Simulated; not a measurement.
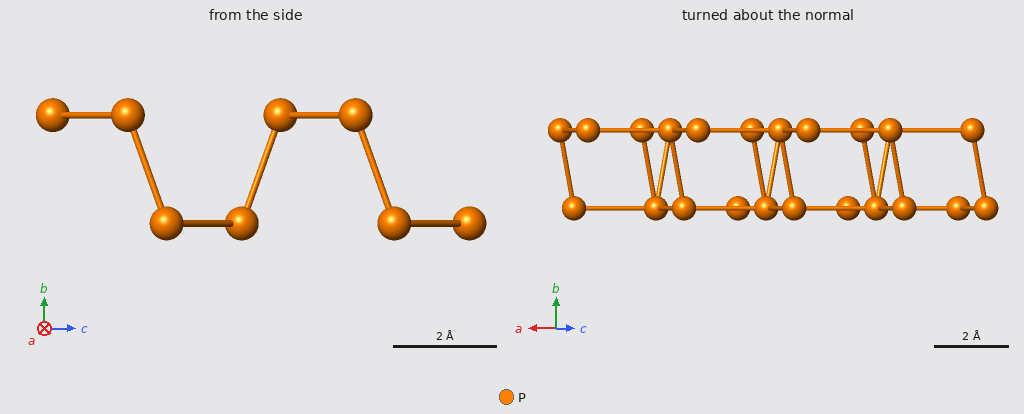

A ball-and-stick picture of a periodic sheet, seen from the side and turned about the normal. The surface normal points up in side views; the vacuum is left out. 3×2 cells are drawn in the plane, with atoms at the edges repeated.

The cell holds 4 P.

### How far does the slab extend along the normal?

About 2.1 Å from the lowest to the highest atom.

### Name the atomic layers in order from the top face down.

Two planes: P / P.

### Describe the bonded network.

About every P there are three P in a trigonal pyramidal arrangement at about 2.2 Å. The bonds build P layers parallel to the surface.

The model was built from a structure listed in the Materials Project. The cell was then strained or its atoms displaced on purpose. It went into a calculation with the program.

The run behind this (4 atoms in its input, 3 SCF iterations) took 23 s of wall time on one thread of Arm Neoverse V1, with a peak memory of 0.57 GiB. The host was shared, and the program was a development build.
